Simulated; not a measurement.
# Where the states of ZrNBr bilayer lie

ZrNBr bilayer, with a = 3.654 Å in the plane. Calculated with the PBEsol functional (a plane-wave cutoff of 420 eV and 12 × 12 × 1 k-points). The curves are smoothed (Gaussian, σ = 0.1 eV). Zero is the top of the valence band.

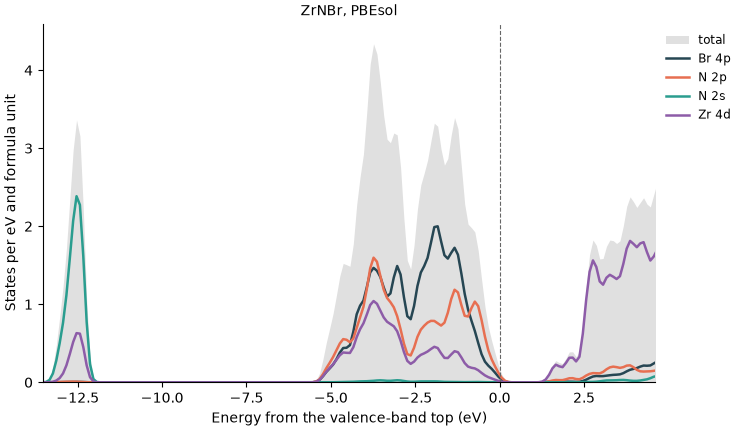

## Read from the plot

1. What are the lowest empty states made of?
2. Which shell gives the states between −13.2 and −12.1 eV, and how many electrons per formula unit do they hold?
3. How wide is the gap?
4. Which shell makes up most of the top of the valence band?

## Answers

1. Mainly Zr 4d (84 %), counted over 1.5 eV from the edge.
2. Mainly N 2s (69 %) with Zr 4d (17 %); 2 electrons.
3. About 1.5 eV.
4. A mix of N 2p (54 %) and Br 4p (34 %), counted over the uppermost 1 eV.

PBEsol as a rule gives too small a gap.

Measured cost: 14 s on 4 threads of Intel Xeon Platinum 8488C (Sapphire Rapids), shared host (SCF, states at listed k-points, fields at the nuclei and DOS, PBEsol, ZrBrN, 12 atoms, k-mesh 12×12×1, cutoff 420 eV).
